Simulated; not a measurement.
Ta27N28: single-point calculation (part 1 of 2)

- system: Ta27N28 (defect cell, 55 atoms in the cell)
- method: DFT PBE, scalar-relativistic, plane waves, PAW, spin-polarised

The structure derives from an entry of the Crystallography Open Database.

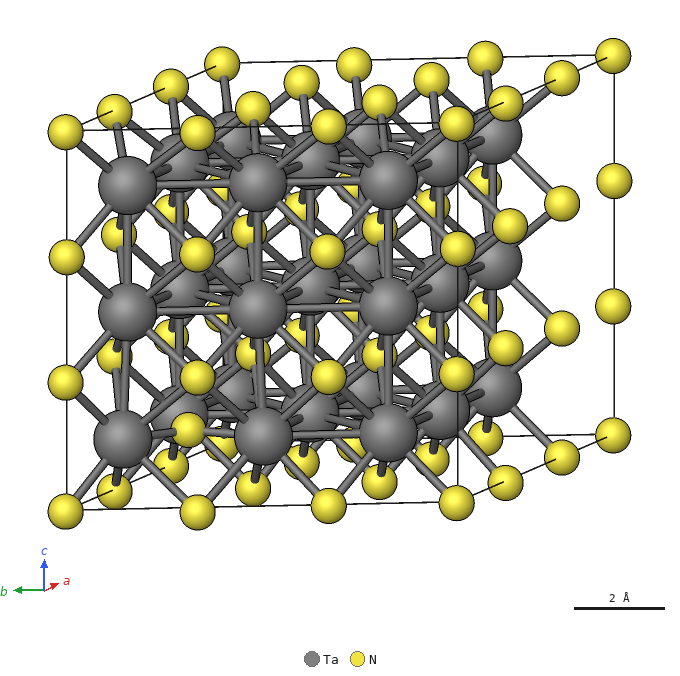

*The input geometry (ball-and-stick view of the cell of the calculation, seen at an oblique angle). An atom can appear more than once, as a periodic image.*

Results in brief

| quantity | value |
| --- | --- |
| outcome | converged |
| electrons treated | 491 |
| free energy | −278979.5656 eV |
| Fermi energy | 20.012 eV |
| gap on the k-point mesh | none (metallic) |
| net moment of the cell | 0.00 μB |
| integrated absolute moment | 0.00 μB |
| largest force (length of the vector) | 0.014 eV/Å |
| hardware | 8 threads of Arm Neoverse V1, 24 GiB of memory available, shared host |
| wall time | 15 min (CPU time 2 h) |
| peak memory | 7.9 GiB |

Spin–orbit coupling is left out, which matters for Ta.

Input
```yaml
crystal:
  lattice:
    - [8.814, 0.0, 0.0]
    - [-4.407, 7.633148, 0.0]
    - [0.0, 0.0, 8.649]
  atoms:
    - { symbol: Ta, position: [0.1124619276, 0.2222473261, 0.166562433] }
    - { symbol: Ta, position: [0.1115995882, 0.2218066061, 0.5008350001] }
    - { symbol: Ta, position: [0.1115973429, 0.2218022964, 0.8322761094] }
    - { symbol: Ta, position: [0.1031455184, 0.537761534, 0.1665504405] }
    - { symbol: Ta, position: [0.1120910163, 0.5555731738, 0.4998693905] }
    - { symbol: Ta, position: [0.1120946074, 0.5555766511, 0.8332170862] }
    - { symbol: Ta, position: [0.1031977726, 0.8974239497, 0.1665563922] }
    - { symbol: Ta, position: [0.1120865372, 0.8885350787, 0.4998929801] }
    - { symbol: Ta, position: [0.1120939141, 0.8885308959, 0.8332248028] }
    - { symbol: Ta, position: [0.4449911898, 0.221389737, 0.1665617363] }
    - { symbol: Ta, position: [0.4461149294, 0.223619431, 0.5013656576] }
    - { symbol: Ta, position: [0.4461153248, 0.2236143568, 0.8317565857] }
    - { symbol: Ta, position: [0.4449980776, 0.555650573, 0.1665587576] }
    - { symbol: Ta, position: [0.4461221006, 0.554514908, 0.5013689934] }
    - { symbol: Ta, position: [0.4461184845, 0.554519946, 0.8317662028] }
    - { symbol: Ta, position: [0.4628216101, 0.8974260344, 0.1665600149] }
    - { symbol: Ta, position: [0.4450328837, 0.8885294408, 0.499873794] }
    - { symbol: Ta, position: [0.4450266478, 0.8885280248, 0.8332266729] }
    - { symbol: Ta, position: [0.7783715447, 0.2222169634, 0.166553153] }
    - { symbol: Ta, position: [0.7788054662, 0.221807539, 0.5008361016] }
    - { symbol: Ta, position: [0.7788083643, 0.2218049012, 0.8322781602] }
    - { symbol: Ta, position: [0.7792620681, 0.5556351995, 0.166562622] }
    - { symbol: Ta, position: [0.7770195762, 0.5545192966, 0.5013655089] }
    - { symbol: Ta, position: [0.7770285763, 0.554522435, 0.8317558932] }
    - { symbol: Ta, position: [0.7783797939, 0.888174293, 0.1665602627] }
    - { symbol: Ta, position: [0.7788091695, 0.8890255953, 0.5008379013] }
    - { symbol: Ta, position: [0.7788133286, 0.889031459, 0.8322770873] }
    - { symbol: "N", position: [-0.0012149193, 0.0018196149, -0.0034248949] }
    - { symbol: "N", position: [-0.0012169591, 0.0018151433, 0.3365379013] }
    - { symbol: "N", position: [0.0008146914, -0.000206482, 0.6665543041] }
    - { symbol: "N", position: [-0.0012013331, 0.3289674624, -0.0034369236] }
    - { symbol: "N", position: [-0.0012076368, 0.328963601, 0.3365353322] }
    - { symbol: "N", position: [0.0008344292, 0.333058073, 0.6665494446] }
    - { symbol: "N", position: [-0.0130050866, 0.6595137863, -0.0110651095] }
    - { symbol: "N", position: [-0.0129936155, 0.6595285708, 0.344190998] }
    - { symbol: "N", position: [0.0010691481, 0.666533861, 0.6665604683] }
    - { symbol: "N", position: [0.3410951628, 0.0136556304, -0.0110558808] }
    - { symbol: "N", position: [0.3410817844, 0.0136449774, 0.3441816123] }
    - { symbol: "N", position: [0.3340856343, -0.0004245685, 0.6665613979] }
    - { symbol: "N", position: [0.3348929114, 0.3334624547, -0.0003224225] }
    - { symbol: "N", position: [0.3348980313, 0.3334596718, 0.3334460554] }
    - { symbol: "N", position: [0.3325416376, 0.3322775768, 0.6665592804] }
    - { symbol: "N", position: [0.3411498376, 0.6595082052, -0.0110637564] }
    - { symbol: "N", position: [0.3411478533, 0.6595052931, 0.3441961893] }
    - { symbol: "N", position: [0.3340810033, 0.6665438805, 0.666556683] }
    - { symbol: "N", position: [0.6716316627, 0.0018206879, -0.0034404733] }
    - { symbol: "N", position: [0.6716307702, 0.0018215706, 0.3365472208] }
    - { symbol: "N", position: [0.6675436575, -0.0002164642, 0.6665528499] }
    - { symbol: "N", position: [0.6671787702, 0.33345889, -0.0003305732] }
    - { symbol: "N", position: [0.6671721631, 0.3334616662, 0.333447398] }
    - { symbol: "N", position: [0.6683567474, 0.3322844078, 0.6665591155] }
    - { symbol: "N", position: [0.6671858514, 0.6657292883, -0.0003258965] }
    - { symbol: "N", position: [0.6671812021, 0.6657178733, 0.3334458217] }
    - { symbol: "N", position: [0.6683497803, 0.66808457, 0.6665626584] }
    - { symbol: "N", position: [0.223069839, 0.7775239319, 0.1665747241] }
magnetization:
  spin_polarized: true
basis:
  ecutwfc: 420
  fft_grid_basis: typed
kpoints:
  mp_grid: { grid: [3, 3, 2] }
hamiltonian:
  xc: pbe
  pseudopotentials: { kind: paw }
scf:
  occupations: { method: gaussian, width: 0.05 }
  n_extra_bands: 20
output:
  forces: true
  stress: false
  eigenvalues: true
  bader: false
  write_density: false
  volumetric_format: npy
  populations: true
  band_densities:
    - { e_range: [-0.25, 0.25] }
    - { e_range: [-1.2, 0.0] }
    - { e_range: [0.0, 1.2] }
  dos:
    e_range: [-30, 8]
    de: 0.02
    method: { smearing: { sigma: 0.03, scheme: gaussian } }
    projected: { site_lists: { "N": ["N"], Ta: [Ta] } }
checkpoint:
  read: start.run
  write: ck
  compress: false
  write_wavefunctions: false
  write_every: 100000
```

Run as:
```bash
dft run input.yaml --threads 8 --pin off --max-ram 16384MiB --backend cpu --events-out ev --progress --plain --runs-dir out
```

What the program printed
```
Warning: checkpoint.read: spin seed differs: saved 6ae9cb0c893c…, current 3837859d049a…; the loaded state replaces the seed-built initial guess (but the starting_ns of a DFT+U solve that opens without the state's occupation matrices), so the run may converge into the producing seed's basin, or, where the symmetry group that follows from this deck's starting moments and starting_ns does not hold the saved magnetisation, lose that magnetisation at its first build. Where atoms have moved since the state was saved, this difference can also decide whether moments are moved with them. A self-consistent run of this deck without the state starts from its starting moments and, under a DFT+U term, its starting_ns
scf.n_extra_bands = 20 over 246 filled bands (N_el = 491.0): the run solves 266 bands
Engine: dft, aarch64-unknown-linux-gnu
Pseudopotentials: kind: paw
Pseudopotential: Ta, paw, valence charge 13, recommended cutoff 420 eV (normal), Ta.paw
Pseudopotential: N, paw, valence charge 5, recommended cutoff 420 eV (normal), N.paw
Functional definition: PBE
  parameter kappa = 0.804
  parameter beta = 0.06672455060314922
  exchange = pbe_x(kappa = kappa, mu = beta*pi^2/3)
  correlation = pbe_c(beta = beta)
Crystal: 55 atoms, lattice volume = 581.892 Å³
Basis set: ecut = 420 eV, 11435 PW (Γ), exchange–correlation on 120×120×120 points (8 copies of the dense FFT grid, shifted against one another)
Bands: 266, of which v1, the nominal top of the filled ones, is band 246 counted from 1 (245 counted from 0)
Symmetry: 1 space group operations
Space group: P1 (ITA 1), of the structure as read, at distance tolerance 8.3e-5 Å
k-points: 10 of 18 (time reversal used)
Non-local potential: Ta, projectors of the file, l = 0: 3, l = 1: 2, l = 2: 2, l = 3: 1
Non-local potential: N, projectors of the file, l = 0: 2, l = 1: 2, l = 2: 1
PAW form: soft (Blöchl's): semilocal exchange-correlation on the pseudo side does not see the compensation charge
PAW one-centre angular grid: Ta, 590 points (default); XC on 64 Gauss nodes
PAW one-centre angular grid: N, 110 points (default); XC on 64 Gauss nodes
Initial density: read from a saved state, or passed on in memory by an earlier SCF of this step, an earlier step, the calling program or the single point that the run made first
Stability of the state it starts from, as read at its close in the collinear treatment: not read negative (Ritz values of 1 − χ₀K, real part plus size of imaginary part, from 0.99 to 1.1, by its mixing steps under no symmetry); its run was given moments
Initial wavefunctions: pseudopotential atomic-orbital guess
Functional: x = pbe(κ = 0.804, μ = 0.2195149727645171), c = pbe(β = 0.06672455060314922)
iter 1 solved again at ethr=2.52e-8 eV; its pass at ethr=3.10e-3 eV (dr2=1.23e-4 eV) is discarded
SCF iter   1: F=—  HF=-278979.564839 eV  |F-HF|=—  |Δ(HF+E_count)|=         —  Δρ=6.25e-7 (↑6.25e-7 ↓5.61e-7)  dr2=1.52e-8  dr2_m=7.86e-11  M=-0.000 μB ∫|m|=0.000 μB  β_m=0.30  ethr=2.52e-8  ⟨swp⟩=4.0  Hψ=39386  notcnv=0
preconditioner: auto → Resta (q_TF=auto, 2.652 Å⁻¹)  ε∞=9.4  [insulator: Δε(μ)=0.141 eV  Ē_g=8.784 eV  σ=0.050 eV  W_gap=0.60  n_scr=198 (ndim 8)  ℏωp=25.5 eV  f_vac=0.000  D(μ)=10.38/eV (n_scr^D=58)  ε∞_Penn≈9.4]
spin=Collinear: Resta preconditioning applied to the charge; magnetization (m = ρ↑ − ρ↓) channel mixes plain (no charge-response kernel on spin).
SCF iter   2: F=—  HF=-278979.565640 eV  |F-HF|=—  |Δ(HF+E_count)|=   8.01e-4  Δρ=3.90e-7 (↑3.90e-7 ↓3.39e-7)  dr2=5.86e-9  dr2_m=4.85e-11  M=-0.000 μB ∫|m|=0.000 μB  β_m=0.49  ethr=3.09e-12  ⟨swp⟩=8.8  Hψ=19746  notcnv=0
SCF iter   3: F=-278979.565640 eV  HF=-278979.565640 eV  |F-HF|=6.98e-10  |Δ(HF+E_count)|=  6.40e-10  Δρ=1.97e-7 (↑1.95e-7 ↓1.97e-7)  dr2=1.19e-9  dr2_m=9.94e-12  M=-0.000 μB ∫|m|=0.000 μB  ethr=1.19e-12  ⟨swp⟩=1.0  Hψ=13177  notcnv=0
SCF 1 converged in 3 iterations: F = -278979.565640 eV  dr2 = 1.19e-9
  greatest PAW one-centre occupation: 0.999 electrons in one spin orbital (limit 2), on the Ta atom at site 22 (counted from 0), in its partial waves of l = 0
NSCF: frozen V_eff on 10 k-points
SCF converged after 3 iterations
Magnetization: -0.0000 μB (245.5000 up, 245.5000 down)
Absolute magnetization: 0.0000 μB (∫|ρ↑−ρ↓|, with the PAW one-centre terms)
Spin contamination: 0.0000 ħ² per cell (⟨S²⟩ above its minimum at these occupations)
Per-site moments (μB) at R_I (Å): [(-2.6093935989358832e-8, 0.919241811581618), (-1.4448065790635956e-8, 0.9074105928928413), (-1.469430804784943e-8, 0.9073800701237904), (-9.90400221097126e-8, 0.7549335418032592), (-7.509108204322913e-9, 0.9110716065996843), (-7.407903091505598e-9, 0.9111519152996567), (-6.819698438298286e-8, 0.7549640173387459), (-1.0220300269620544e-8, 0.911039054694624), (-1.114519246219681e-8, 0.9110731260378268), (-2.284207539658965e-8, 0.9107090091075717), (-8.108805514365357e-9, 0.8669429404309814), (-7.69411654178012e-9, 0.8669132236957588), (1.0074308416406372e-8, 0.9106573083164842), (-9.569678420726482e-9, 0.8668933951742616), (-9.432987738444951e-9, 0.8668684656986985), (-9.956137454701276e-8, 0.7549000613180594), (-7.448960124344143e-9, 0.9110399148061481), (-7.744035962113614e-9, 0.9110995948073257), (-8.482367856289483e-9, 0.9192481239804934), (-1.9528677090259717e-8, 0.9074377267778002), (-1.9925660345390304e-8, 0.9074160738690379), (-2.3662285394445683e-8, 0.9107312568109912), (-8.73079737320896e-9, 0.8669505861130666), (-7.670085246615159e-9, 0.8669117811312477), (-2.6384243716861544e-8, 0.9192784705869788), (-1.550485645481287e-8, 0.9074136155396079), (-1.4518520158199022e-8, 0.9073860556392009), (-1.2315528137842666e-9, 0.8944499459828922), (-2.128813718725672e-9, 0.894444855223287), (1.0859428932229173e-8, 0.9155243706286681), (1.1310630369781353e-8, 0.8944316064513462), (1.1982868546424713e-8, 0.8944345591260389), (1.2689791604258401e-8, 0.9155465828317255), (3.238299987111743e-8, 0.8669117811312477), (3.2196058538852514e-8, 0.8669505861130666), (-1.1151583835660529e-9, 0.9176389668522626), (3.177062506837193e-8, 0.8669132236957588), (3.318402390962961e-8, 0.8669429404309814), (-4.0941138572765585e-10, 0.9176727840855133), (4.845234654977113e-9, 0.9183395016774739), (5.414021305926284e-9, 0.918357719552407), (7.389971280509901e-9, 0.9129762298826177), (7.32100837479383e-8, 0.8668684656986985), (7.332192462035945e-8, 0.8668933951742616), (-6.7622724245681555e-9, 0.9176566515065747), (1.174698446359276e-8, 0.8945003178808769), (1.2184306932025957e-8, 0.8944661218699675), (1.2298897495687004e-8, 0.9155641945519842), (6.218479941945701e-9, 0.9183570230821292), (5.796171136041814e-9, 0.9183548017761061), (7.419527114894377e-9, 0.912945639154192), (5.972003350717311e-9, 0.9183363753370176), (5.834791574628547e-9, 0.9183096599322009), (7.18832418312283e-9, 0.9129769145707458), (8.3409741952015e-7, 0.7549000613180594)]
Free energy (F): -278979.565640 eV
Harris-Foulkes:  -278979.565640 eV  (|F-HF|=6.98e-10)
Internal energy: -278979.552666 eV  (E = F + TS)
E sigma→0 (E₀):  -278979.559153 eV
Entropy (-TS):   -0.012974 eV (-0.236 meV/atom)
Fermi energy:    20.012198 eV
--- Per-component energies (eV) ---
  E_band       = -1286.112355
  E_kinetic    = 13659.395840
  E_local      = -16342.487451  (includes V_loc(G=0)·N_el)
  E_nonlocal   = 1670.640071
  E_hartree    = 5527.045294
  E_xc         = -7631.673813
  E_vxc        = -7717.488843  (∫ρ·V_xc dr)
  E_paw        = -230288.789450  (= ΣΔE_a)
  E_vpaw       = -3610.269334  (= ΣTr[D̂ρ^β])
  E_aug_tail   = 0.006003  (compensation charges beyond the density's cutoff)
  E_ewald      = -45573.689160
  E_smearing   = -0.012974  (= −TS)
  E_closure    = 0.000000  (closes the sum)
  Σ components = -278979.565640   (vs F -278979.565640, Δ=0.00e0)
--- Forces (eV/Å), atoms counted from 1 ---
  atom   1  Ta     0.00233528    -0.00139050    -0.00166967
  atom   2  Ta    -0.00187525    -0.00052556    -0.00122452
  atom   3  Ta    -0.00151663     0.00044629     0.00174163
  atom   4  Ta     0.00564612     0.01291753    -0.00014267
  atom   5  Ta     0.00145848    -0.00071550     0.00367532
  atom   6  Ta     0.00132271    -0.00178819     0.00220434
  atom   7  Ta     0.00845847    -0.00321655     0.00043554
  atom   8  Ta    -0.00079642     0.00087757    -0.00073782
  atom   9  Ta    -0.00293807     0.00177013     0.00090800
  atom  10  Ta     0.00012356     0.00029946    -0.00030661
  atom  11  Ta    -0.00129487    -0.00053504    -0.00263555
  atom  12  Ta    -0.00180907     0.00153833     0.00216942
  atom  13  Ta     0.00167643    -0.00275612     0.00112554
  atom  14  Ta    -0.00142622    -0.00020001    -0.00224978
  atom  15  Ta     0.00051364    -0.00127401    -0.00130752
  atom  16  Ta    -0.00684111    -0.00460258    -0.00148636
  atom  17  Ta     0.00200077     0.00096977     0.00351179
  atom  18  Ta     0.00380631     0.00146419     0.00037562
  atom  19  Ta    -0.00247100     0.00335372     0.00046403
  atom  20  Ta     0.00322663    -0.00115652    -0.00153787
  atom  21  Ta     0.00266156    -0.00063938     0.00016116
  atom  22  Ta    -0.00440570    -0.00092466    -0.00062451
  atom  23  Ta    -0.00019842    -0.00034833    -0.00221560
  atom  24  Ta    -0.00245757    -0.00138620     0.00185422
  atom  25  Ta     0.00297989    -0.00478870    -0.00077487
  atom  26  Ta     0.00042557     0.00090957    -0.00165952
  atom  27  Ta     0.00039492    -0.00009064     0.00168300
  atom  28  N     -0.00026378     0.00148607     0.00137348
  atom  29  N     -0.00044101     0.00183180    -0.00099878
  atom  30  N      0.00077192     0.00056242     0.00043422
  atom  31  N     -0.00164524     0.00041215     0.00207853
  atom  32  N     -0.00149634     0.00091815    -0.00094896
  atom  33  N     -0.00048126    -0.00162594     0.00034214
  atom  34  N     -0.00350451    -0.00359417    -0.00370073
  atom  35  N     -0.00609765    -0.00554149     0.00289908
  atom  36  N     -0.00134826     0.00055188    -0.00081743
  atom  37  N      0.00296511     0.00211007    -0.00406641
  atom  38  N      0.00342026     0.00472303     0.00364130
  atom  39  N     -0.00011067    -0.00064647    -0.00066247
  atom  40  N     -0.00009979    -0.00024757     0.00073847
  atom  41  N     -0.00099624     0.00028301    -0.00103771
  atom  42  N      0.00094631     0.00082822     0.00042935
  atom  43  N      0.00011952    -0.00198590    -0.00403960
  atom  44  N      0.00193079    -0.00263705     0.00211537
  atom  45  N      0.00105134    -0.00076787    -0.00032530
  atom  46  N     -0.00024213     0.00075830     0.00324038
  atom  47  N      0.00012535     0.00088864    -0.00227650
  atom  48  N      0.00197280     0.00139058     0.00025593
  atom  49  N     -0.00021139    -0.00073998     0.00157333
  atom  50  N      0.00082392    -0.00117503    -0.00142081
  atom  51  N     -0.00167928     0.00020433     0.00015508
  atom  52  N     -0.00170265     0.00151183     0.00133726
  atom  53  N     -0.00212558     0.00258323    -0.00113385
  atom  54  N     -0.00015267    -0.00063818     0.00001073
  atom  55  N     -0.00053111     0.00034948    -0.00093274
  max |Σ_I F_I| component: 2.25e-6 eV/Å
```
